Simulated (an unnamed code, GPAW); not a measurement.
# Accuracy in the optics of Au3IO (model structure)

Aim: to see which settings the spectrum of Au3IO (model structure) depends on. The structure is a model built here, which may or may not match a known phase. It was built so: All Ag replaced by Au and S replaced by O in the R3 structure of Ag3SI. The cell is first relaxed with the unnamed code.

Calculated with GPAW 26.7.0; DFT, PBE, plane-wave PAW (GPAW data sets), scalar-relativistic, RPA, optical limit.

### 1. Starting point

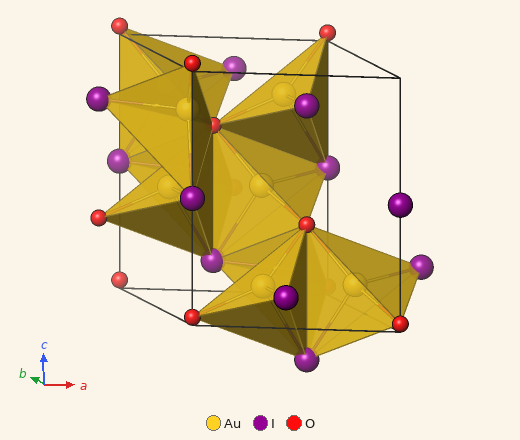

The starting structure, seen slightly off an axis (gold yellow, iodine purple, oxygen red). This picture shows the conventional cell, with its axes. Bonds to atoms that aren't drawn are left out. Some periodic images of atoms are drawn too.

Structure file:

```cif
data_structure
_symmetry_space_group_name_H-M 'P 1'
_symmetry_Int_Tables_number 1
_cell_length_a 4.4415
_cell_length_b 4.4415
_cell_length_c 4.4415
_cell_angle_alpha 90.000
_cell_angle_beta 90.000
_cell_angle_gamma 90.000
_cell_volume 87.62
loop_
_atom_site_label
_atom_site_type_symbol
_atom_site_fract_x
_atom_site_fract_y
_atom_site_fract_z
_atom_site_occupancy
Au1 Au 0.88950 0.01750 0.53000 1
Au2 Au 0.01750 0.53000 0.88950 1
Au3 Au 0.53000 0.88950 0.01750 1
I4 I 0.50000 0.50000 0.50000 1
O5 O 0.03190 0.03190 0.03190 1
```

### 2. Relaxation

The structure was built or cut out here, so it is relaxed before any spectrum is computed.

This step: DFT, PBE, plane-wave PAW, default files, scalar-relativistic, relaxation (unnamed code).

The input, input.yaml:

```yaml
crystal:
  lattice:
    - [3.1406024687, 1.8132276807, 2.56429118]
    - [-3.1406024687, 1.8132276807, 2.56429118]
    - [0.0, -3.6264553615, 2.56429118]
  atoms:
    - { symbol: Au, position: [0.8895, 0.0175, 0.53] }
    - { symbol: Au, position: [0.0175, 0.53, 0.8895] }
    - { symbol: Au, position: [0.53, 0.8895, 0.0175] }
    - { symbol: I, position: [0.5, 0.5, 0.5] }
    - { symbol: O, position: [0.0319, 0.0319, 0.0319] }
kpoints:
  mp_grid: { grid: [5, 5, 5] }
scf:
  occupations: { method: fermi_dirac, width: 0.05 }
hamiltonian:
  xc: pbe
output:
  forces: true
  stress: true
relax:
  f_tol: 0.02
  max_steps: 50
  cell: {}
```

Started as:

```bash
$ dft run input.yaml --threads 1 --pin off --max-ram 4096MiB --backend cpu --events-out ev --progress --plain --runs-dir out
```

Numbers of over 12 decimals in the logs are rounded to 6 here.

Output:

```text
Engine: dft, aarch64-unknown-linux-gnu
Pseudopotentials: kind: paw
Pseudopotential: Au, paw, valence charge 19, recommended cutoff 420 eV (normal), Au.paw
Pseudopotential: I, paw, valence charge 17, recommended cutoff 420 eV (normal), I.paw
Pseudopotential: O, paw, valence charge 6, recommended cutoff 420 eV (normal), O.paw
Functional definition: PBE
  parameter kappa = 0.804
[...]
cell:  # Å, volume = 119.6172 Å³
    - [3.686558, 2.128435, 2.540744]
    - [-3.686558, 2.128435, 2.540744]
    - [-4.563231536113279e-18, -4.256870, 2.540744]
  atoms:
    - { symbol: Au, position: [0.918439, -0.081565, 0.366849] }
    - { symbol: Au, position: [-0.081565, 0.366849, 0.918439] }
    - { symbol: Au, position: [0.366849, 0.918439, -0.081565] }
    - { symbol: I, position: [0.593294, 0.593294, 0.593294] }
    - { symbol: O, position: [0.171883, 0.171883, 0.171883] }
[key lines of the parts left out:]
SCF converged after 6 iterations
Free energy (F): -47525.562029 eV
Fermi energy:    10.763544 eV
P = ⅓ Tr σ = 0.0306 GPa (0.306 kbar)
```

Run time: 4.1 min. Hardware: 1 thread of Arm Neoverse V2, shared host; peak memory 0.4 GiB.

Relaxation path (22 of 32):

```csv
step,energy less that of the first step (eV),largest force component (eV/Å),pressure (GPa),volume (Å³)
1,0.0000,1.8692,20.57,87.62
2,-0.9947,0.5065,0.36,100.30
4,-1.1080,0.3634,0.08,100.06
5,-1.1684,0.2644,0.98,99.76
7,-1.2207,0.1153,-1.78,104.64
8,-1.2394,0.2469,0.08,103.13
10,-1.3363,0.4563,0.44,100.34
11,-1.5658,0.7959,-0.34,99.72
13,-1.8755,0.4293,0.03,98.86
14,-1.6355,1.7210,6.10,95.82
16,-1.9090,0.1970,1.59,99.18
17,-1.9191,0.1425,1.39,99.89
19,-2.1653,0.6450,1.63,107.02
20,-2.4964,0.1749,1.59,111.91
22,-2.5620,0.2510,-0.31,115.88
23,-2.5903,0.1699,0.49,115.84
25,-2.6049,0.0089,0.01,114.93
26*,-2.7472,0.0027,1.76,114.93
28,-2.7902,0.0391,-0.10,119.96
29,-2.7906,0.0113,-0.02,119.84
31,-2.7972,0.0088,0.03,119.62
32*,-2.7969,0.0088,0.03,119.62
```

Relaxation steps marked * repeat the geometry before them on a plane-wave basis chosen anew for their cell, so energy and pressure can jump there. Other such steps can lie between the rows shown. Relaxation steps 14, 21 were tried and not accepted.

Forces are held to the 3 operations that the run works with; a distortion that breaks them can't arise in this run.

```csv
cell as run,before,after,change
a (Å),4.441,4.957,+11.6 %
b (Å),4.441,4.957,+11.6 %
c (Å),4.441,4.957,+11.6 %
α (°),90.00,96.08,+6.8 %
β (°),90.00,96.08,+6.8 %
γ (°),90.00,96.08,+6.8 %
volume (Å³/atom),17.52,23.92,+36.5 %
```

The atoms that moved most (Å, as changes of fractional coordinates times the final cell):

```csv
atom,dx,dy,dz,length
O5,0.000,0.000,1.067,1.067
Au2,0.236,-0.681,-0.593,0.933
Au3,-0.708,0.136,-0.593,0.933
Au1,0.472,0.545,-0.593,0.933
I4,0.000,0.000,0.711,0.711
```

The relaxed structure:

```xyz
5
Lattice="3.6866 2.1284 2.5407 -3.6866 2.1284 2.5407 0.0000 -4.2569 2.5407" Properties=species:S:1:pos:R:3 pbc="T T T"
Au    3.6866    0.2196    3.0584
Au   -1.6531   -3.3025    3.0584
Au   -2.0335    3.0829    3.0584
I     0.0000    0.0000    4.5222
O     0.0000    0.0000    1.3101
```

The relaxation ends with a largest force component of 0.0088 eV/Å and a pressure of 0.03 GPa.

### 3. Ground state

The self-consistent density comes first; it also tells whether there is a gap, which decides the occupations and the need for a Drude term.

This step: DFT, PBE, plane-wave PAW (GPAW data sets), scalar-relativistic, ground state (GPAW 26.7.0).

The input, gs.py:

```python
from ase import Atoms
from ase.dft.bandgap import bandgap
from gpaw import GPAW, PW, FermiDirac

atoms = Atoms(['Au', 'Au', 'Au', 'I', 'O'],
              cell=[[3.686557802666, 2.128435139736, 2.540744092314],
                    [-3.686557802666, 2.128435139736, 2.540744092314],
                    [0.000000000000, -4.256870279522, 2.540744092272]],
              scaled_positions=[[0.918437055650, 0.918437055650, 0.366848885800],
                                [0.918437055650, 0.366848885800, 0.918437055650],
                                [0.366848885800, 0.918437055650, 0.918437055650],
                                [0.593294274100, 0.593294274100, 0.593294274100],
                                [0.171882728900, 0.171882728900, 0.171882728900]],
              pbc=[True, True, True])
atoms.calc = GPAW(mode=PW(400), xc='PBE', kpts={'size': (5, 5, 5), 'gamma': True},
                  occupations=FermiDirac(0.05), maxiter=150, txt='gs.txt')
print('energy (eV)', atoms.get_potential_energy())
print('Fermi level (eV)', atoms.calc.get_fermi_level())
print('valence electrons', atoms.calc.get_number_of_electrons())
print('gap (eV)', bandgap(atoms.calc, output=None)[0])
print('direct gap (eV)', bandgap(atoms.calc, direct=True, output=None)[0])
atoms.calc.write('gs.gpw')
```

Started as:

```bash
$ OMP_NUM_THREADS=1 python gs.py
```

Output:

```text
__  _  _
 | _ |_)|_||  |
 |__||  | ||/\| - 26.7.0

Versions:
  Python: 3.12.14
  ASE:    3.29.0
  Numpy:  2.5.5
  Scipy:  1.18.1
  Libxc:  7.0.0

Input parameters:
  mode=PW(ecut=400.0),
  kpts=MonkhorstPack(size=(5, 5, 5), gamma=True),
  maxiter=150,
  occupations=Occupations(name='fermi-dirac', width=0.05, fixmagmom=False),
  xc=XC(name='PBE')

Diagonalizing LCAO Hamiltonian
Converting LCAO to pw mode

[...]
|         15 |         2.079 |     2.000 |
|         16 |         2.216 |     2.000 |
[...]
|         30 |        13.661 |     0.000 |
|         31 |        14.515 |     0.000 |

Gap: 1.362 eV
Transition (v -> c):
  (s=0, k=0, n=22, [0.00, 0.00, 0.00]) -> (s=0, k=0, n=23, [0.00, 0.00, 0.00])
No difference between direct/indirect transitions

--- standard output ---
energy (eV) -13.782626
Fermi level (eV) 5.238551
valence electrons 46.0
gap (eV) 1.362192
direct gap (eV) 1.362192
[key lines of the parts left out:]
Converged in 10 steps
Free energy:     -13.782626
dipole moment: (-0.000000, -0.000000, 29.804191)  # |e|*Ang
```

This step gave:

* energy: -13.78 eV
* Fermi energy: 5.239 eV
* gap on the k-mesh: 1.362 eV
* direct gap on the mesh: 1.362 eV
* electrons: 46

There is a gap, 1.36 eV on this mesh (points off the mesh can give less), so no carriers' term is needed.

### 4. Bands for the response

The response needs many more empty bands than the density does.

This step: DFT, PBE, plane-wave PAW (GPAW data sets), scalar-relativistic, bands at fixed density (GPAW 26.7.0).

The input, nscf.py:

```python
from ase.dft.bandgap import bandgap
from gpaw import GPAW, FermiDirac

calc = GPAW('gs.gpw').fixed_density(kpts={'size': (6, 6, 6), 'gamma': True}, nbands=69, convergence={'bands': 63},
                                    occupations=FermiDirac(0.001), txt='nscf.txt')
print('gap (eV)', bandgap(calc, output=None)[0])
print('direct gap (eV)', bandgap(calc, direct=True, output=None)[0])
print('top band over the Fermi level (eV)', min(calc.get_eigenvalues(kpt=k)[62] for k in range(len(calc.get_ibz_k_points()))) - calc.get_fermi_level())
calc.write('full.gpw', mode='all')
```

Started as:

```bash
$ OMP_NUM_THREADS=1 python nscf.py
```

Output:

```text
Diagonalizing LCAO Hamiltonian
Converting LCAO to pw mode
convergence criteria:
- Maximum integral of absolute [eigenst]ate change: 4e-08 eV^2 / valence electron
maximum number of iterations: 150

SCF iterations
|iter     |      energy | eigst |  dens |
|iter:   1||             | +3.12 |       |
|iter:   2||             | +1.94 |       |
|iter:   3||             | +0.81 |       |
[...]
|iter:  14||             | -6.42 |       |
|iter:  15||             | -6.94 |       |
|iter:  16||             | -7.42c|       |
SCF steps: 16
  __  _  _
 | _ |_)|_||  |
 |__||  | ||/\| - 26.7.0

Versions:
  Python: 3.12.14
  ASE:    3.29.0
  Numpy:  2.5.5
  Scipy:  1.18.1
  Libxc:  7.0.0

Input parameters:
  mode=PW(ecut=400.0),
  convergence={'bands': 63},
  gpts=array([24, 24, 24]),
  kpts=MonkhorstPack(size=(6, 6, 6), gamma=True),
  maxiter=150,
  nbands=69,
  occupations=Occupations(name='fermi-dirac', width=0.001, fixmagmom=False),
  parallel={},
  xc=XC(name='PBE')

--- standard output ---
gap (eV) 1.301823
direct gap (eV) 1.362192
top band over the Fermi level (eV) 24.509699
```

Numbers from this step:

```
gap on the k-mesh : 1.302 eV
```

### 5. Dielectric function, RPA

Transitions between filled and empty bands, summed over the zone, give the optical response, so mesh, band count and broadening shape it.

The induced potential is part of this response.

This step: DFT, PBE, plane-wave PAW (GPAW data sets), scalar-relativistic, RPA, optical limit (GPAW 26.7.0).

The input, df.py:

```python
from gpaw.response.df import DielectricFunction

df = DielectricFunction('full.gpw', frequencies={'type': 'nonlinear', 'domega0': 0.03, 'omega2': 8},
                        ecut=30,
                        eta=0.05,
                        nbands=63,
                        txt='df.txt')
for direction in ['x', 'z']:
    df.get_dielectric_function(xc='RPA', direction=direction, filename=f'df_{direction}.csv')
```

Started as:

```bash
$ OMP_NUM_THREADS=1 python df.py
```

Output:

```text
Using integrator: PointIntegrator
NonLinearFrequencyDescriptor(from 0.000 to 45.181 eV, 452 points)
Nonperiodic BCs:  [False False False]
Using integrator: PointIntegrator
NonLinearFrequencyDescriptor(from 0.000 to 45.181 eV, 452 points)
Nonperiodic BCs:  [False False False]

Calculating chi0 body with:
    Ground state adapter containing:
    Number of spins: 1
    Number of kpoints: 216
    Number of irreducible kpoints: 32
    Number of completely occupied states: 23
    Number of partially occupied states: 23

    Linear response parametrization:
    q_c: [0.0, 0.0, 0.0]
[...]
Calculating chi0 optical extensions with:
    Ground state adapter containing:
    Number of spins: 1
    Number of kpoints: 216
    Number of irreducible kpoints: 32
    Number of completely occupied states: 23
    Number of partially occupied states: 23

    Linear response parametrization:
    Number of frequency points: 452
    Planewave cutoff: 30.0
    Number of bands: 63
    Number of planewaves: 45
    Broadening (eta): 0.05
Integrating chi0 head and wings.

Symmetries of q_c:
    Direct symmetries (Uq -> q): 6
    Indirect symmetries (TUq -> q): 6
In total 12 allowed symmetries.

32 groups of equivalent kpoints. 85.185185% reduction.

Integral kind: spectral function wings
```

This step gave:

```
electronic dielectric constant ε∞, mean over x, y and z (by symmetry where fewer were run) : 7.639
```

The Im ε has structure finer than the step of the table below, so its rows give means over 1 eV, whole bins alone (the curve runs from 0 to 19.9 eV). Peaks (eV: height): E ∥ x 1.9: 4.61, 2.4: 5.44, 3.1: 13.1, 3.9: 11.7, 4.5: 9.70, 6.3: 5.66; E ∥ z 1.9: 3.78, 2.4: 7.86, 2.7: 7.88, 3.2: 13.3, 3.6: 11.4, 4.4: 8.83, 5.0: 6.77.

Sum at mesh points, not converged in k; values under the direct gap are tails of Lorentzian lines. Table of Im ε by photon energy; means over each step:

```csv
photon energy (eV),E ∥ x,E ∥ z
1,0.116,0.0946
2,2.95,3.11
3,7.57,7.81
4,9.48,6.95
5,7.28,5.28
6,4.83,2.89
7,3.83,2.33
8,3.39,1.92
9,2.16,1.76
10,1.49,2.03
11,1.39,1.52
12,1.30,1.59
13,1.14,1.49
14,1.15,1.38
15,1.04,1.26
16,0.790,0.964
17,0.736,1.05
18,0.737,0.982
19,0.708,0.860
```

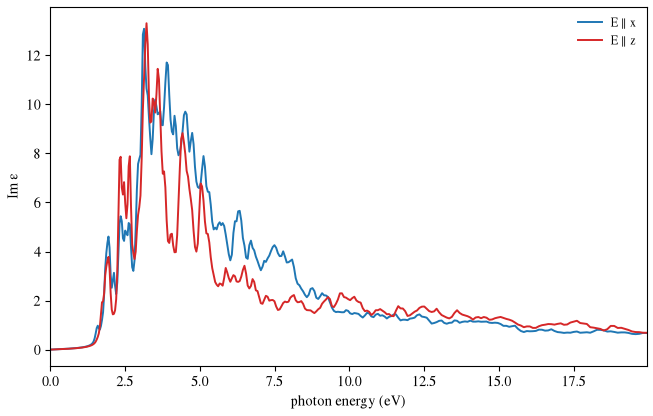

Im ε against photon energy.

### 6. Local-field cutoff, 130 eV

The size of the dielectric matrix is changed.

The input, df.py:

```python
from gpaw.response.df import DielectricFunction

df = DielectricFunction('full.gpw', frequencies={'type': 'nonlinear', 'domega0': 0.03, 'omega2': 8},
                        ecut=130,
                        eta=0.05,
                        nbands=63,
                        txt='df.txt')
for direction in ['z']:
    df.get_dielectric_function(xc='RPA', direction=direction, filename=f'df_{direction}.csv')
```

Started as:

```bash
$ OMP_NUM_THREADS=1 python df.py
```

Output:

```text
Using integrator: PointIntegrator
NonLinearFrequencyDescriptor(from 0.000 to 45.181 eV, 452 points)
Nonperiodic BCs:  [False False False]
Using integrator: PointIntegrator
NonLinearFrequencyDescriptor(from 0.000 to 45.181 eV, 452 points)
Nonperiodic BCs:  [False False False]

Calculating chi0 body with:
    Ground state adapter containing:
    Number of spins: 1
    Number of kpoints: 216
    Number of irreducible kpoints: 32
    Number of completely occupied states: 23
    Number of partially occupied states: 23

    Linear response parametrization:
    q_c: [0.0, 0.0, 0.0]
[...]
Calculating chi0 optical extensions with:
    Ground state adapter containing:
    Number of spins: 1
    Number of kpoints: 216
    Number of irreducible kpoints: 32
    Number of completely occupied states: 23
    Number of partially occupied states: 23

    Linear response parametrization:
    Number of frequency points: 452
    Planewave cutoff: 130.0
    Number of bands: 63
    Number of planewaves: 401
    Broadening (eta): 0.05
Integrating chi0 head and wings.

Symmetries of q_c:
    Direct symmetries (Uq -> q): 6
    Indirect symmetries (TUq -> q): 6
In total 12 allowed symmetries.

32 groups of equivalent kpoints. 85.185185% reduction.

Integral kind: spectral function wings
```

Read-outs, printed or worked out from the files:

| Quantity | Value |
| --- | --- |
| electronic dielectric constant ε∞ along z | 6.890 |

The Im ε has structure finer than the step of the table below, so its rows give means over 1 eV, whole bins alone (the curve runs from 0 to 19.9 eV). Peaks (eV: height): base run 1.9: 3.78, 2.4: 7.86, 2.7: 7.88, 3.2: 13.3, 3.6: 11.4, 4.4: 8.83, 5.0: 6.77; local-field cutoff, 130 eV 1.9: 3.68, 2.4: 7.36, 2.7: 7.60, 3.2: 13.0, 3.6: 11.2, 4.4: 8.61, 5.1: 6.69.

The runs together. Im ε against photon energy; means over each step:

```csv
photon energy (eV),base run,"local-field cutoff, 130 eV"
1,0.0946,0.0906
2,3.11,2.95
3,7.81,7.48
4,6.95,6.82
5,5.28,5.31
6,2.89,2.88
7,2.33,2.37
8,1.92,1.93
9,1.76,1.76
10,2.03,2.07
11,1.52,1.52
12,1.59,1.58
13,1.49,1.47
14,1.38,1.36
15,1.26,1.25
16,0.964,0.959
17,1.05,1.03
18,0.982,0.978
19,0.860,0.847
```

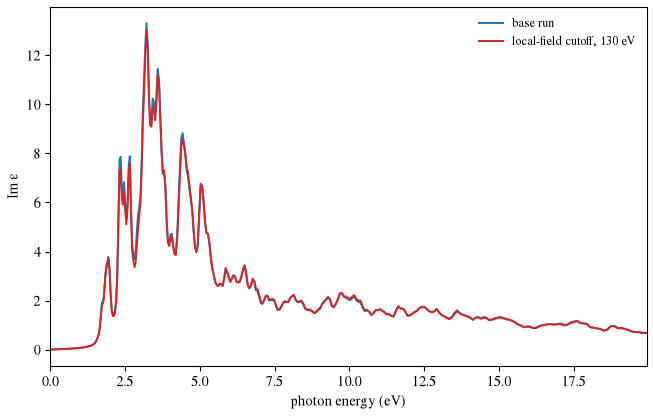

Im ε, plotted against photon energy.

ε∞ along z goes from 7.02 to 6.89.

### 7. ALDA kernel

The adiabatic LDA kernel adds short-range exchange and correlation to the response; in crystals it binds no excitons.

This step: DFT, PBE, plane-wave PAW (GPAW data sets), scalar-relativistic, linear-response TDDFT with the ALDA kernel, optical limit (GPAW 26.7.0).

The input, df.py:

```python
from gpaw.response.df import DielectricFunction

df = DielectricFunction('full.gpw', frequencies={'type': 'nonlinear', 'domega0': 0.03, 'omega2': 8},
                        ecut=30,
                        eta=0.05,
                        nbands=63,
                        txt='df.txt')
for direction in ['x']:
    df.get_dielectric_function(xc='ALDA', direction=direction, filename=f'df_{direction}.csv')
```

Started as:

```bash
$ OMP_NUM_THREADS=1 python df.py
```

Output:

```text
Using integrator: PointIntegrator
NonLinearFrequencyDescriptor(from 0.000 to 45.181 eV, 452 points)
Nonperiodic BCs:  [False False False]
Using integrator: PointIntegrator
NonLinearFrequencyDescriptor(from 0.000 to 45.181 eV, 452 points)
Nonperiodic BCs:  [False False False]

Calculating chi0 body with:
    Ground state adapter containing:
    Number of spins: 1
    Number of kpoints: 216
    Number of irreducible kpoints: 32
    Number of completely occupied states: 23
    Number of partially occupied states: 23

    Linear response parametrization:
    q_c: [0.0, 0.0, 0.0]
[...]
Calculating chi0 optical extensions with:
    Ground state adapter containing:
    Number of spins: 1
    Number of kpoints: 216
    Number of irreducible kpoints: 32
    Number of completely occupied states: 23
    Number of partially occupied states: 23

    Linear response parametrization:
    Number of frequency points: 452
    Planewave cutoff: 30.0
    Number of bands: 63
    Number of planewaves: 45
    Broadening (eta): 0.05
Integrating chi0 head and wings.

Symmetries of q_c:
    Direct symmetries (Uq -> q): 6
    Indirect symmetries (TUq -> q): 6
In total 12 allowed symmetries.

32 groups of equivalent kpoints. 85.185185% reduction.

Integral kind: spectral function wings
```

Read-outs, printed or worked out from the files:

```
electronic dielectric constant ε∞ along x : 8.152
```

The Im ε has structure finer than the step of the table below, so its rows give means over 1 eV, whole bins alone (the curve runs from 0 to 19.9 eV). Peaks (eV: height): base run 1.9: 4.61, 2.4: 5.44, 3.1: 13.1, 3.9: 11.7, 4.5: 9.70, 6.3: 5.66; ALDA kernel 1.9: 4.74, 2.4: 5.61, 3.1: 13.6, 3.9: 12.0, 4.5: 9.91, 6.3: 5.82.

The runs together. The Im ε by photon energy; means over each step:

```csv
photon energy (eV),base run,ALDA kernel
1,0.116,0.120
2,2.95,3.04
3,7.57,7.85
4,9.48,9.73
5,7.28,7.46
6,4.83,4.97
7,3.83,3.97
8,3.39,3.49
9,2.16,2.22
10,1.49,1.55
11,1.39,1.45
12,1.30,1.36
13,1.14,1.19
14,1.15,1.21
15,1.04,1.08
16,0.790,0.819
17,0.736,0.762
18,0.737,0.773
19,0.708,0.716
```

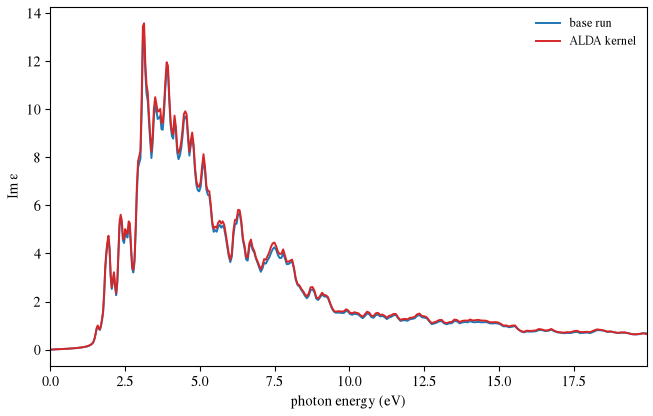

Im ε, plotted against photon energy.

ε∞ along x goes from 7.95 to 8.15.

[end of part 1 of 2]

[Machine, clock and banner lines and Python warnings are left out of the logs.]

[Logs are printed without paths, hosts, clocks, repeated set-up lines and the standing remarks that a program may print on its own settings, such as how far it seeks lower states.]

[Hosts, paths, dates, database ids (printed as entryN), source tags and the programs' standing remarks are cut or masked in the printed files.]
